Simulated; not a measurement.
# SiGeH6 (singlet): correlated methods under varied settings at distance Ge1–H5 along a hydrogen transfer = 1.917 Å

Aim: run SiGeH6 (singlet) at one geometry under a spread of methods and options, and see what each costs and gives.

Computed with an electronic-structure code, Gaussian basis. Level: the settings change from run to run.

6 further runs of the same task are left out: 6 that didn't finish.

**1. What is computed**

The geometry derives from fragments relaxed apart (PBE0/def2-TZVP) and kept rigid, so it is no stationary point. A hydrogen atom is moved between rigid fragments. No spin-orbit coupling is included. The filled d shell of Ge may be among the frozen orbitals whatever the setting's name suggests; the logs give the count.

8 atoms, charge 0, spin multiplicity 1.

Atoms are counted from 1 here; the program's logs count them from 0.

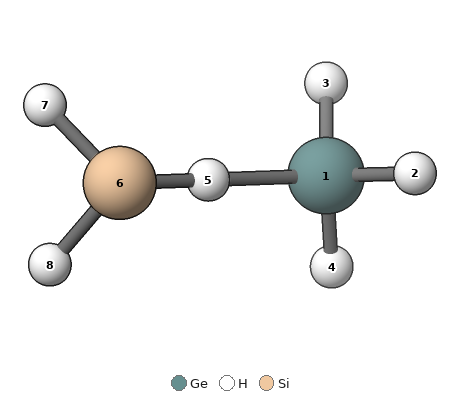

The geometry (germanium teal, hydrogen white, silicon light orange); atoms are numbered from 1 in the order of the file.

**2. CCSDT on RHF/STO-3G**

The input, in.yaml:

```yaml
crystal:
  periodic: [false, false, false]
  atoms:
    - {symbol: Ge, position_ang: [-0.961572, 0.016507, 0.000000]}
    - {symbol: H, position_ang: [-1.473022, 1.463106, 0.000001]}
    - {symbol: H, position_ang: [-1.473022, -0.706793, 1.252791]}
    - {symbol: H, position_ang: [-1.473022, -0.706793, -1.252792]}
    - {symbol: H, position_ang: [0.955428, 0.016507, 0.000000]}
    - {symbol: Si, position_ang: [2.395428, 0.016507, 0.000000]}
    - {symbol: H, position_ang: [3.007608, -0.857778, 1.090012]}
    - {symbol: H, position_ang: [3.007608, -0.857777, -1.090013]}
basis:
  gaussian: {orbitals: STO-3G}
magnetization: {spin_polarized: false}
correlation: {method: ccsdt, electrons: valence}
output: {forces: true}
```

Run with:

```
$ dft run in.yaml --threads 1 --pin off --events-out ev --progress --plain --max-ram 2393MiB
```

The program printed:

```text
Functional definition: HF
  name "HF"
  cite "Fock, Z. Phys. 61, 126 (1930) doi:10.1007/BF01340294"
  parent pbe
  exchange = exact_x
  correlation = 0
474 factors; integrals over basis functions are off by at most 3.8e-8 eV
mean field evaluation 1: about -63691.9060 eV, gradient 9.4e0 eV
mean field evaluation 2: about -63691.9175 eV, gradient 9.3e0 eV
mean field evaluation 4: about -63692.4422 eV, gradient 5.7e-1 eV
mean field evaluation 8: about -63692.4446 eV, gradient 2.4e-6 eV
mean field -63692.44455894 eV, -2340.6541652515 hartree, gradient 6.6e-6 eV, S^2 0.000000; 0 other end points of the search recorded, 0 dependent functions left out; unrestricted orbitals would lower it
mean field evaluation 16: about -63692.8095 eV, gradient 5.8e0 eV
14 core orbitals not correlated: weight in the atoms' cores, before any rotation towards them, 1.000 or more for the frozen orbitals, at most 0.000 for the correlated occupied ones
reference -63692.44455894 eV, -2340.6541652515 hartree; 12, 12 occupied and 7, 7 virtual orbitals, 474 factors
second order -2.62783586 eV of doubles, -0.00000000 eV of singles
cycle   1  -3.41412307 eV  change   -7.9e-1 eV  update   1.1e-1
cycle   2  -4.08654953 eV  change   -6.7e-1 eV  update   6.4e-2
cycle   3  -4.15146284 eV  change   -6.5e-2 eV  update   2.7e-2
cycle   4  -4.17329422 eV  change   -2.2e-2 eV  update   1.5e-2
cycle   5  -4.17822924 eV  change   -4.9e-3 eV  update   7.0e-3
cycle   6  -4.17736228 eV  change    8.7e-4 eV  update   3.2e-3
cycle   7  -4.17587805 eV  change    1.5e-3 eV  update   1.5e-3
cycle   8  -4.17561775 eV  change    2.6e-4 eV  update   6.2e-4
cycle   9  -4.17597708 eV  change   -3.6e-4 eV  update   3.8e-4
cycle  10  -4.17602848 eV  change   -5.1e-5 eV  update   1.9e-4
cycle  11  -4.17594762 eV  change    8.1e-5 eV  update   1.7e-4
cycle  12  -4.17591285 eV  change    3.5e-5 eV  update   1.8e-4
cycle  13  -4.17588618 eV  change    2.7e-5 eV  update   1.4e-4
cycle  14  -4.17587937 eV  change    6.8e-6 eV  update   1.1e-4
cycle  15  -4.17587928 eV  change    8.9e-8 eV  update   9.4e-5
cycle  16  -4.17588059 eV  change   -1.3e-6 eV  update   3.8e-5
cycle  17  -4.17588224 eV  change   -1.6e-6 eV  update   7.8e-6
cycle  18  -4.17588276 eV  change   -5.2e-7 eV  update   3.4e-6
cycle  19  -4.17588283 eV  change   -7.6e-8 eV  update   1.6e-6
the calculation of the forces begins
Total energy: -63696.62044177 eV, -2340.8076261151 hartree
Atom 0 at    -0.961572     0.016507     0.000000 Å, force    -1.607739    -0.516327    -0.000000 eV/Å
Atom 1 at    -1.473022     1.463106     0.000001 Å, force     0.554437    -1.342488     0.000000 eV/Å
Atom 2 at    -1.473022    -0.706793     1.252791 Å, force     0.421632     0.683507    -1.170288 eV/Å
Atom 3 at    -1.473022    -0.706793    -1.252792 Å, force     0.421632     0.683507     1.170288 eV/Å
Atom 4 at     0.955428     0.016507     0.000000 Å, force    -3.094275     0.375779     0.000000 eV/Å
Atom 5 at     2.395428     0.016507     0.000000 Å, force     5.281411    -1.228935     0.000000 eV/Å
Atom 6 at     3.007608    -0.857778     1.090012 Å, force    -0.988549     0.672478    -0.459395 eV/Å
Atom 7 at     3.007608    -0.857777    -1.090013 Å, force    -0.988549     0.672478     0.459395 eV/Å
Dipole moment:    -0.056995     0.105162     0.000000 e Å
```

Wall time 4.7 s (1 thread of AMD EPYC 7R43, shared host).

From the report: correlation -4.1759 eV; T1 0.018; largest double amplitude 0.38.

[end of part 1 of 3]
